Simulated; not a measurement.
**BSiH₂ (quartet): one geometry, many settings at scale of all distances = 1.000**

What do other methods and options give for BSiH₂ (quartet) at this geometry, and how long do they take?

Method: the settings change from run to run; program: unnamed code, Gaussian basis.

12 further runs of the same task are left out: 10 that didn't finish, 2 set aside as unsound or not needed.

**1. The geometry**

The geometry derives from a PBE0/def2-TZVP stationary point (not a proven minimum). All distances are scaled together.

4 atoms, charge 0, spin multiplicity 4.

Atoms are counted from 1 here; the program's logs count them from 0.

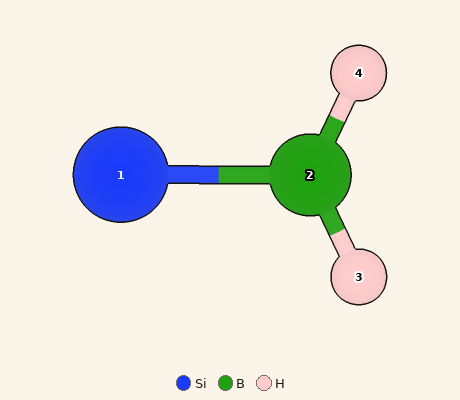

The geometry (silicon blue, boron green, hydrogen pink); atoms are numbered from 1 in the order of the file.

**2. CASCI(5,5)/6-31G**

The input, in.yaml:

```yaml
crystal:
  periodic: [false, false, false]
  atoms:
    - {symbol: Si, position_ang: [0.000000, 0.000000, 0.649966]}
    - {symbol: B, position_ang: [0.000000, 0.000000, -1.342837]}
    - {symbol: H, position_ang: [0.000000, -1.075954, -1.853888]}
    - {symbol: H, position_ang: [0.000000, 1.075954, -1.853888]}
basis:
  gaussian: {orbitals: 6-31G}
magnetization: {spin_polarized: false, initial_magnetization: 3}
hamiltonian: {pseudopotentials: {relativity: none}}
correlation: {active_space: {window: {electrons: 5, orbitals: 5}, fixed_orbitals: true, states: [{multiplicity: 4, weights: [1, 0.5, 1, 1]}], root: 3}}
scf: {lower_state_search: off}
```

On the command line:

```
$ dft run in.yaml --threads 1 --pin off --events-out ev --progress --plain --max-ram 2393MiB
```

The program printed:

```text
Functional definition: HF
  name "HF"
  cite "Fock, Z. Phys. 61, 126 (1930) doi:10.1007/BF01340294"
  parent pbe
  exchange = exact_x
  correlation = 0
these checks for a lower state are left out or cut short: stability, starts, cluster_reference, orbital_swaps, neighbouring_geometries, increment
566 factors; integrals over basis functions are off by at most 1.8e-7 eV
mean field evaluation 1: about -8560.1907 eV, gradient 8.9e0 eV
mean field evaluation 2: about -8560.1899 eV, gradient 8.9e0 eV
mean field evaluation 4: about -8561.1207 eV, gradient 1.3e0 eV
mean field evaluation 8: about -8561.2689 eV, gradient 1.0e-1 eV
mean field -8561.26900776 eV, -314.6208329986 hartree, gradient 2.3e-6 eV, S^2 3.750000; 0 other end points of the search recorded, 0 dependent functions left out
reference -8561.26900776 eV, -314.6208329986 hartree; 12, 9 occupied and 14, 17 virtual orbitals, 566 factors
state -8561.28300190 eV, -314.6213472737 hartree
state -8557.45560277 eV, -314.4806929499 hartree
state -8556.38215679 eV, -314.4412445381 hartree
state -8555.14281580 eV, -314.3956995966 hartree
Total energy: -8555.14281580 eV, -314.3956995966 hartree
Checks for a lower state left out: stability, starts, cluster_reference, orbital_swaps, neighbouring_geometries, increment
```

Wall time 0.18 s (1 thread of Arm Neoverse V2, shared host).

From the report: 8 determinants; active occupations (of the averaged states) 1.71, 1.28, 0.86, 0.72, 0.43.

**3. CASSCF(7,6)/6-31G**

The input, in.yaml:

```yaml
crystal:
  periodic: [false, false, false]
  atoms:
    - {symbol: Si, position_ang: [0.000000, 0.000000, 0.649966]}
    - {symbol: B, position_ang: [0.000000, 0.000000, -1.342837]}
    - {symbol: H, position_ang: [0.000000, -1.075954, -1.853888]}
    - {symbol: H, position_ang: [0.000000, 1.075954, -1.853888]}
basis:
  gaussian: {orbitals: 6-31G}
magnetization: {spin_polarized: false, initial_magnetization: 3}
correlation: {active_space: {window: {electrons: 7, orbitals: 6}, states: [{multiplicity: 4, weights: [1, 0.5, 1, 1]}, {multiplicity: 6, weights: [1]}]}}
output: {forces: true}
```

The command is unchanged.

The program printed:

```text
Functional definition: HF
  name "HF"
  cite "Fock, Z. Phys. 61, 126 (1930) doi:10.1007/BF01340294"
  parent pbe
  exchange = exact_x
  correlation = 0
566 factors; integrals over basis functions are off by at most 1.8e-7 eV
mean field evaluation 1: about -8560.1907 eV, gradient 8.9e0 eV
mean field evaluation 2: about -8560.1899 eV, gradient 8.9e0 eV
mean field evaluation 4: about -8561.1207 eV, gradient 1.3e0 eV
mean field evaluation 8: about -8561.2689 eV, gradient 1.0e-1 eV
mean field -8561.26900776 eV, -314.6208329986 hartree, gradient 2.3e-6 eV, S^2 3.750000; 0 other end points of the search recorded, 0 dependent functions left out
reference -8561.26900776 eV, -314.6208329986 hartree; 12, 9 occupied and 14, 17 virtual orbitals, 566 factors
state -8561.45079362 eV, -314.6275135057 hartree
state -8558.81809922 eV, -314.5307637710 hartree
state -8558.17041078 eV, -314.5069616598 hartree
state -8557.25355510 eV, -314.4732678353 hartree
state -8555.42216141 eV, -314.4059653583 hartree
the calculation of the forces begins
Total energy: -8558.15688234 eV, -314.5064644988 hartree
Atom 0 at     0.000000     0.000000     0.649966 Å, force    -0.000000    -0.000000     2.330068 eV/Å
Atom 1 at     0.000000     0.000000    -1.342837 Å, force     0.000000     0.000000    -3.383499 eV/Å
Atom 2 at     0.000000    -1.075954    -1.853888 Å, force    -0.000000    -0.118360     0.526715 eV/Å
Atom 3 at     0.000000     1.075954    -1.853888 Å, force    -0.000000     0.118360     0.526715 eV/Å
Dipole moment:    -0.000000    -0.000000     0.389266 e Å
```

It took 0.96 s on 1 thread of Arm Neoverse V2, shared host.

From the report: 90 determinants; active occupations (of the averaged states) 2.00, 1.63, 0.91, 0.89, 0.88, 0.69.

**4. CASCI(3,9)/6-31G**

in.yaml, as its differences from that of step 3:

```diff
@@ -10,3 +10,3 @@
 magnetization: {spin_polarized: false, initial_magnetization: 3}
-correlation: {active_space: {window: {electrons: 7, orbitals: 6}, states: [{multiplicity: 4, weights: [1, 0.5, 1, 1]}, {multiplicity: 6, weights: [1]}]}}
-output: {forces: true}
+correlation: {active_space: {window: {electrons: 3, orbitals: 9}, fixed_orbitals: true}}
+accuracy: high
```

The command is unchanged.

The program printed:

```text
Functional definition: HF
  name "HF"
  cite "Fock, Z. Phys. 61, 126 (1930) doi:10.1007/BF01340294"
  parent pbe
  exchange = exact_x
  correlation = 0
595 factors; integrals over basis functions are off by at most 3.5e-9 eV
mean field evaluation 1: about -8560.1907 eV, gradient 8.9e0 eV
mean field evaluation 2: about -8560.1898 eV, gradient 8.9e0 eV
mean field evaluation 4: about -8561.1207 eV, gradient 1.3e0 eV
mean field evaluation 8: about -8561.2689 eV, gradient 1.0e-1 eV
mean field -8561.26900778 eV, -314.6208329994 hartree, gradient 1.7e-8 eV, S^2 3.750000; 0 other end points of the search recorded, 0 dependent functions left out
reference -8561.26900778 eV, -314.6208329994 hartree; 12, 9 occupied and 14, 17 virtual orbitals, 595 factors
state -8561.32652096 eV, -314.6229465697 hartree
Total energy: -8561.32652096 eV, -314.6229465697 hartree
```

Wall time 0.21 s (1 thread of Arm Neoverse V2, shared host).

From the report: 24 determinants; active occupations 1.00, 1.00, 1.00, 0.00, 0.00, 0.00, 0.00, 0.00, 0.00.

**5. NEVPT4(SD)(9,7)/6-31G**

in.yaml, as its differences from that of step 4:

```diff
@@ -10,3 +10,2 @@
 magnetization: {spin_polarized: false, initial_magnetization: 3}
-correlation: {active_space: {window: {electrons: 3, orbitals: 9}, fixed_orbitals: true}}
-accuracy: high
+correlation: {method: fic_nevpt4_sd, electrons: all, active_space: {window: {electrons: 9, orbitals: 7}, states: [{multiplicity: 4, weights: [1, 1, 0.5, 1]}, {multiplicity: 6, weights: [1]}]}}
```

Same command.

The program printed:

```text
Functional definition: HF
  name "HF"
  cite "Fock, Z. Phys. 61, 126 (1930) doi:10.1007/BF01340294"
  parent pbe
  exchange = exact_x
  correlation = 0
566 factors; integrals over basis functions are off by at most 1.8e-7 eV
mean field evaluation 1: about -8560.1907 eV, gradient 8.9e0 eV
mean field evaluation 2: about -8560.1899 eV, gradient 8.9e0 eV
mean field evaluation 4: about -8561.1207 eV, gradient 1.3e0 eV
mean field evaluation 8: about -8561.2689 eV, gradient 1.0e-1 eV
mean field -8561.26900776 eV, -314.6208329986 hartree, gradient 2.3e-6 eV, S^2 3.750000; 0 other end points of the search recorded, 0 dependent functions left out
reference -8561.26900776 eV, -314.6208329986 hartree; 12, 9 occupied and 14, 17 virtual orbitals, 566 factors
state -8561.45641255 eV, -314.6277199978 hartree
state -8558.92010556 eV, -314.5345124349 hartree
state -8558.18047153 eV, -314.5073313855 hartree
state -8557.26823743 eV, -314.4738074007 hartree
state -8561.45641255 eV, -314.6277199978 hartree; corrected -8563.98303320 eV, -314.7205715939 hartree
state -8558.92010556 eV, -314.5345124349 hartree; corrected -8561.49736647 eV, -314.6292250262 hartree
state -8558.18047153 eV, -314.5073313855 hartree; corrected -8560.61147524 eV, -314.5966691242 hartree
state -8557.26823743 eV, -314.4738074007 hartree; corrected -8559.59690779 eV, -314.5593844582 hartree
state -8555.44090914 eV, -314.4066543249 hartree
state -8555.44090914 eV, -314.4066543249 hartree; corrected -8557.67119927 eV, -314.4886159753 hartree
Total energy: -8560.67872097 eV, -314.5991403590 hartree
```

It took 1.7 s on 1 thread of Arm Neoverse V2, shared host.

From the report: 68 determinants; active occupations (of the averaged states) 2.00, 2.00, 1.66, 0.95, 0.89, 0.79, 0.72.

**6. CCSD(T) on UHF/def2-mTZVP**

The input, in.yaml:

```yaml
crystal:
  periodic: [false, false, false]
  atoms:
    - {symbol: Si, position_ang: [0.000000, 0.000000, 0.649966]}
    - {symbol: B, position_ang: [0.000000, 0.000000, -1.342837]}
    - {symbol: H, position_ang: [0.000000, -1.075954, -1.853888]}
    - {symbol: H, position_ang: [0.000000, 1.075954, -1.853888]}
basis:
  gaussian: {orbitals: def2-mTZVP, fitting: {mean_field: def2-universal-jkfit}, point_charges: [{charge: -0.50, position_ang: [2.747, -0.994, -0.893]}]}
magnetization: {spin_polarized: true, initial_magnetization: 3}
correlation: {method: ccsd_t, electrons: valence}
accuracy: high
```

The command is unchanged.

The program printed:

```text
Functional definition: HF
  name "HF"
  cite "Fock, Z. Phys. 61, 126 (1930) doi:10.1007/BF01340294"
  parent pbe
  exchange = exact_x
  correlation = 0
239 factors; integrals over basis functions are off by at most 4.0e-1 eV
mean field evaluation 1: about -8561.2243 eV, gradient 9.0e0 eV
mean field evaluation 2: about -8562.1367 eV, gradient 3.4e0 eV
mean field evaluation 4: about -8562.3901 eV, gradient 1.0e0 eV
mean field evaluation 8: about -8562.5435 eV, gradient 1.5e-2 eV
mean field evaluation 16: about -8562.5191 eV, gradient 4.8e-1 eV
mean field evaluation 32: about -8560.1268 eV, gradient 4.3e-4 eV
mean field evaluation 64: about -8558.6229 eV, gradient 6.1e-3 eV
mean field -8562.54355214 eV, -314.6676716407 hartree, gradient 2.5e-8 eV, S^2 3.752520; 1 other end points of the search recorded, 0 dependent functions left out
determinant -8562.54355214 eV, -314.6676716407 hartree, with singles and doubles -8566.47937726 eV, -314.8123105460 hartree
determinant -8560.12679768 eV, -314.5788575522 hartree, with singles and doubles -8564.15983562 eV, -314.7270689631 hartree
6 core orbitals not correlated: weight in the atoms' cores, before any rotation towards them, 1.000 or more for the frozen orbitals, at most 0.000 for the correlated occupied ones
reference -8562.54355214 eV, -314.6676716407 hartree; 6, 3 occupied and 35, 38 virtual orbitals, 239 factors
second order -3.14703344 eV of doubles, -0.00000000 eV of singles
cycle   1  -3.93047965 eV  change   -1.3e-1 eV  update   2.0e-2
cycle   2  -3.94603180 eV  change   -1.6e-2 eV  update   6.7e-3
cycle   3  -3.95067686 eV  change   -4.6e-3 eV  update   2.7e-3
cycle   4  -3.95374470 eV  change   -3.1e-3 eV  update   1.6e-3
cycle   5  -3.95531985 eV  change   -1.6e-3 eV  update   7.7e-4
cycle   6  -3.95588793 eV  change   -5.7e-4 eV  update   2.1e-4
cycle   7  -3.95600190 eV  change   -1.1e-4 eV  update   6.2e-5
cycle   8  -3.95601215 eV  change   -1.0e-5 eV  update   2.2e-5
cycle   9  -3.95600892 eV  change    3.2e-6 eV  update   1.1e-5
cycle  10  -3.95600836 eV  change    5.6e-7 eV  update   6.1e-6
cycle  11  -3.95600809 eV  change    2.8e-7 eV  update   3.2e-6
cycle  12  -3.95600803 eV  change    5.8e-8 eV  update   1.5e-6
cycle  13  -3.95600787 eV  change    1.5e-7 eV  update   6.4e-7
cycle  14  -3.95600777 eV  change    1.0e-7 eV  update   2.4e-7
cycle  15  -3.95600776 eV  change    1.2e-8 eV  update   1.1e-7
cycle  16  -3.95600775 eV  change    6.0e-9 eV  update   4.6e-8
cycle  17  -3.95600776 eV  change   -4.9e-9 eV  update   2.4e-8
cycle  18  -3.95600776 eV  change    3.2e-9 eV  update   5.1e-8
cycle  19  -3.95600776 eV  change  -6.2e-10 eV  update   1.8e-8
cycle  20  -3.95600775 eV  change    7.7e-9 eV  update   5.5e-9
cycle  21  -3.95600775 eV  change    2.7e-9 eV  update   2.2e-9
cycle  22  -3.95600775 eV  change    1.7e-9 eV  update  9.0e-10
cycle  23  -3.95600774 eV  change   5.7e-10 eV  update  3.7e-10
perturbative correction -0.14991976 eV, -0.0055094497 hartree
Total energy: -8566.64947965 eV, -314.8185616936 hartree
```

Wall time 1.3 s (1 thread of Arm Neoverse V2, shared host).

From the report: ⟨S²⟩ of the determinant 3.753 (pure quartet: 3.75); correlation -4.1059 eV; T1 0.042; largest double amplitude 0.09.

**7. MRCISD+Q(5,8)/6-31G**

The input, in.yaml:

```yaml
crystal:
  periodic: [false, false, false]
  atoms:
    - {symbol: Si, position_ang: [0.000000, 0.000000, 0.649966]}
    - {symbol: B, position_ang: [0.000000, 0.000000, -1.342837]}
    - {symbol: H, position_ang: [0.000000, -1.075954, -1.853888]}
    - {symbol: H, position_ang: [0.000000, 1.075954, -1.853888]}
basis:
  gaussian: {orbitals: 6-31G, fitting: {mean_field: def2-universal-jkfit}}
magnetization: {spin_polarized: false, initial_magnetization: 3}
correlation: {method: fic_mrcisd_q, electrons: outside_noble_gas, active_space: {window: {electrons: 5, orbitals: 8}}}
accuracy: high
```

Launched as before.

The program printed:

```text
Functional definition: HF
  name "HF"
  cite "Fock, Z. Phys. 61, 126 (1930) doi:10.1007/BF01340294"
  parent pbe
  exchange = exact_x
  correlation = 0
239 factors; integrals over basis functions are off by at most 4.8e-2 eV
mean field evaluation 1: about -8560.1903 eV, gradient 8.9e0 eV
mean field evaluation 2: about -8560.9525 eV, gradient 2.8e0 eV
mean field evaluation 4: about -8561.1913 eV, gradient 9.4e-1 eV
mean field evaluation 8: about -8561.2689 eV, gradient 1.8e-8 eV
mean field -8561.26893857 eV, -314.6208304559 hartree, gradient 1.8e-8 eV, S^2 3.750000; 0 other end points of the search recorded, 0 dependent functions left out
reference -8561.26893857 eV, -314.6208304559 hartree; 12, 9 occupied and 14, 17 virtual orbitals, 239 factors
state -8562.09438199 eV, -314.6511649420 hartree
contracted CI cycle   1: correlation 0.00000000 eV, 0.0000000000 hartree, residual 9.44e0 eV
contracted CI cycle   2: correlation -1.74043073 eV, -0.0639596496 hartree, residual 1.61e0 eV
contracted CI cycle   3: correlation -1.80164073 eV, -0.0662090755 hartree, residual 4.00e-1 eV
contracted CI cycle   4: correlation -1.80546346 eV, -0.0663495585 hartree, residual 1.09e-1 eV
contracted CI cycle   5: correlation -1.80578374 eV, -0.0663613283 hartree, residual 3.88e-2 eV
contracted CI cycle   6: correlation -1.80582630 eV, -0.0663628923 hartree, residual 1.31e-2 eV
contracted CI cycle   7: correlation -1.80583077 eV, -0.0663630569 hartree, residual 3.94e-3 eV
contracted CI cycle   8: correlation -1.80583118 eV, -0.0663630718 hartree, residual 1.16e-3 eV
contracted CI cycle   9: correlation -1.80583121 eV, -0.0663630730 hartree, residual 3.37e-4 eV
contracted CI cycle  10: correlation -1.80583122 eV, -0.0663630731 hartree, residual 9.53e-5 eV
contracted CI cycle  11: correlation -1.80583122 eV, -0.0663630731 hartree, residual 2.86e-5 eV
contracted CI cycle  12: correlation -1.80583122 eV, -0.0663630731 hartree, residual 8.12e-6 eV
contracted CI cycle  13: correlation -1.80583122 eV, -0.0663630731 hartree, residual 2.16e-6 eV
state -8562.09438199 eV, -314.6511649420 hartree; corrected -8563.97843703 eV, -314.7204026879 hartree
state -8561.94091031 eV, -314.6455249617 hartree
contracted CI cycle   1: correlation 0.00000000 eV, 0.0000000000 hartree, residual 8.94e0 eV
contracted CI cycle   2: correlation -1.80457945 eV, -0.0663170714 hartree, residual 2.01e0 eV
contracted CI cycle   3: correlation -1.90331895 eV, -0.0699456814 hartree, residual 5.88e-1 eV
contracted CI cycle   4: correlation -1.91186701 eV, -0.0702598169 hartree, residual 1.86e-1 eV
contracted CI cycle   5: correlation -1.91276142 eV, -0.0702926855 hartree, residual 6.51e-2 eV
contracted CI cycle   6: correlation -1.91288319 eV, -0.0702971605 hartree, residual 2.78e-2 eV
contracted CI cycle   7: correlation -1.91290375 eV, -0.0702979161 hartree, residual 1.06e-2 eV
contracted CI cycle   8: correlation -1.91290661 eV, -0.0702980212 hartree, residual 3.39e-3 eV
contracted CI cycle   9: correlation -1.91290687 eV, -0.0702980308 hartree, residual 1.04e-3 eV
contracted CI cycle  10: correlation -1.91290689 eV, -0.0702980316 hartree, residual 3.40e-4 eV
contracted CI cycle  11: correlation -1.91290689 eV, -0.0702980317 hartree, residual 1.11e-4 eV
contracted CI cycle  12: correlation -1.91290689 eV, -0.0702980317 hartree, residual 3.79e-5 eV
contracted CI cycle  13: correlation -1.91290689 eV, -0.0702980317 hartree, residual 1.35e-5 eV
contracted CI cycle  14: correlation -1.91290689 eV, -0.0702980317 hartree, residual 4.63e-6 eV
contracted CI cycle  15: correlation -1.91290689 eV, -0.0702980317 hartree, residual 1.59e-6 eV
state -8561.94091031 eV, -314.6455249617 hartree; corrected -8563.96522200 eV, -314.7199170444 hartree
state -8562.09438199 eV, -314.6511649420 hartree; corrected -8563.97843703 eV, -314.7204026879 hartree
Total energy: -8563.97843703 eV, -314.7204026879 hartree
```

It took 3.9 s on 1 thread of Arm Neoverse V2, shared host.

From the report: 160 determinants; active occupations 1.96, 1.00, 1.00, 0.98, 0.02, 0.02, 0.00, 0.00.

**8. CCSDT(Q)/B on ROHF/6-31G**

The input, in.yaml:

```yaml
crystal:
  periodic: [false, false, false]
  atoms:
    - {symbol: Si, position_ang: [0.000000, 0.000000, 0.649966]}
    - {symbol: B, position_ang: [0.000000, 0.000000, -1.342837]}
    - {symbol: H, position_ang: [0.000000, -1.075954, -1.853888]}
    - {symbol: H, position_ang: [0.000000, 1.075954, -1.853888]}
basis:
  gaussian: {orbitals: 6-31G, point_charges: [{charge: 0.50, position_ang: [4.544, 0.562, -0.273]}]}
magnetization: {spin_polarized: false, initial_magnetization: 3}
correlation: {method: ccsdt_q_b, electrons: valence}
```

Launched as before.

The program printed:

```text
Functional definition: HF
  name "HF"
  cite "Fock, Z. Phys. 61, 126 (1930) doi:10.1007/BF01340294"
  parent pbe
  exchange = exact_x
  correlation = 0
566 factors; integrals over basis functions are off by at most 1.8e-7 eV
mean field evaluation 1: about -8560.1943 eV, gradient 8.9e0 eV
mean field evaluation 2: about -8560.1934 eV, gradient 8.9e0 eV
mean field evaluation 4: about -8561.1277 eV, gradient 1.3e0 eV
mean field evaluation 8: about -8561.2728 eV, gradient 9.4e-2 eV
mean field evaluation 16: about -8561.1974 eV, gradient 9.3e-1 eV
mean field evaluation 32: about -8558.6819 eV, gradient 3.3e0 eV
mean field -8561.27287437 eV, -314.6209750941 hartree, gradient 2.0e-6 eV, S^2 3.750000; 1 other end points of the search recorded, 0 dependent functions left out
determinant -8561.27287437 eV, -314.6209750941 hartree, with singles and doubles -8563.90011382 eV, -314.7175243628 hartree
determinant -8558.77503498 eV, -314.5291811893 hartree, with singles and doubles -8561.49897629 eV, -314.6292841863 hartree
6 core orbitals not correlated: weight in the atoms' cores, before any rotation towards them, 1.000 or more for the frozen orbitals, at most 0.000 for the correlated occupied ones
reference -8561.27287437 eV, -314.6209750941 hartree; 6, 3 occupied and 14, 17 virtual orbitals, 566 factors
second order -1.96482545 eV of doubles, -0.01138773 eV of singles
cycle   1  -2.37264285 eV  change   -4.0e-1 eV  update   6.9e-2
cycle   2  -2.62653459 eV  change   -2.5e-1 eV  update   3.6e-2
cycle   3  -2.69616797 eV  change   -7.0e-2 eV  update   2.2e-2
cycle   4  -2.71660592 eV  change   -2.0e-2 eV  update   1.3e-2
cycle   5  -2.71607559 eV  change    5.3e-4 eV  update   3.7e-3
cycle   6  -2.71601311 eV  change    6.2e-5 eV  update   1.0e-3
cycle   7  -2.71625207 eV  change   -2.4e-4 eV  update   4.0e-4
cycle   8  -2.71637434 eV  change   -1.2e-4 eV  update   1.6e-4
cycle   9  -2.71633776 eV  change    3.7e-5 eV  update   6.6e-5
cycle  10  -2.71632067 eV  change    1.7e-5 eV  update   3.0e-5
cycle  11  -2.71633751 eV  change   -1.7e-5 eV  update   1.5e-5
cycle  12  -2.71634184 eV  change   -4.3e-6 eV  update   7.8e-6
cycle  13  -2.71634446 eV  change   -2.6e-6 eV  update   4.4e-6
cycle  14  -2.71633924 eV  change    5.2e-6 eV  update   2.4e-6
cycle  15  -2.71633736 eV  change    1.9e-6 eV  update   1.1e-6
cycle  16  -2.71633723 eV  change    1.3e-7 eV  update   5.4e-7
perturbative correction -0.00177213 eV, -0.0000651247 hartree
Total energy: -8563.99098373 eV, -314.7208637706 hartree
```

Wall time 1.5 s (1 thread of Arm Neoverse V2, shared host).

From the report: correlation -2.7181 eV; T1 0.037; largest double amplitude 0.11.

(Part 1 of 2 ends here.)
